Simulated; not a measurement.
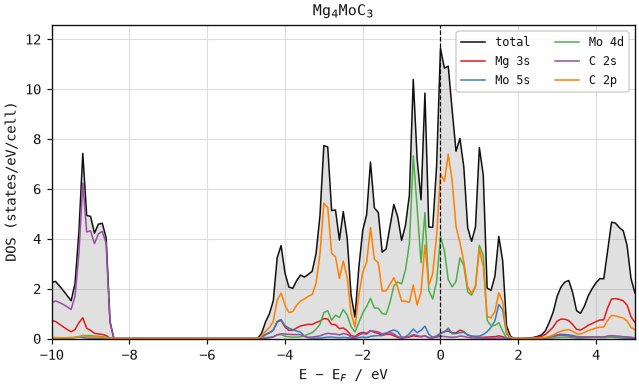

Density of states of Mg₄MoC₃, space group Pm-3m (No. 221), 8 atoms in the cell. Level of theory: DFT PBE, scalar-relativistic, plane waves, PAW, no spin polarisation, 8×8×8 k mesh, 420 eV cutoff, Gaussian smearing of 0.1 eV. Energies are counted from the Fermi level. The partial curves are projected on Löwdin-orthogonalised atomic shells.

It is a metal. The density of states at the Fermi level isn't well fixed here: it changes fast, and within 0.3 eV it runs from 4.5 to 12 per eV and cell. By projected weight, the states within 0.3 eV of the Fermi level are C 2p (60 %) and Mo 4d (35 %). Over the range shown, the centre of the Mo 4d weight lies 0.6 eV below the Fermi level, and about 65 % of the shell is filled.

The structure is an invented one, so it need not be a known or stable phase.

The PBE single point behind this (8 atoms in its input) took 76 s on one thread of Arm Neoverse V1, with a peak memory of 0.56 GiB. The host was shared with other jobs. The program was a development build.
